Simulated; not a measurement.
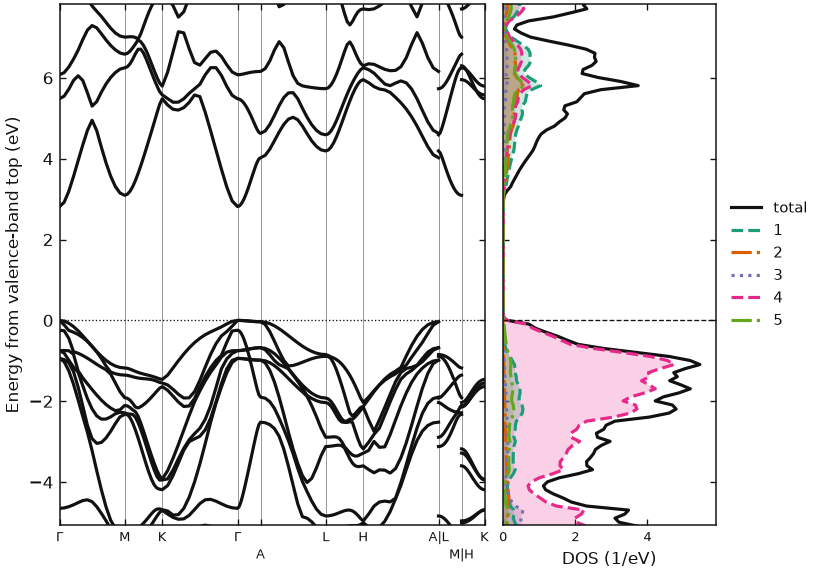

Band structure and density of states. Energies are counted from the top of the valence band. The partial curves are projected on Löwdin-orthogonalised atomic shells.

System: Al2GaN3, space group P3m1, 6 atoms in the cell.

Level of theory: DFT PBE, scalar-relativistic, plane waves, PAW, no spin polarisation, 12×12×4 k mesh, Gaussian smearing of 0.02 eV.

The numbered curves are projections. Which is which? The candidates: Al 3p, Al 3s, Ga 4p, N 2p, N 2s.

Answer. 1 is Al 3p; 2 is N 2s; 3 is Al 3s; 4 is N 2p; 5 is Ga 4p.

Is there a gap? Give its size, its kind and where the band edges lie.

Answer. A semiconductor. The gap along this path is 2.82 eV and direct: both edges lie at Γ.

The structure is an invented one, so it need not be a known or stable phase.

The PBE single point behind this (6 atoms in its input) took 2.3 min (wall time) on one thread of Arm Neoverse V1, with a peak memory of 0.49 GiB. The host was shared with other jobs. The program was a development build.
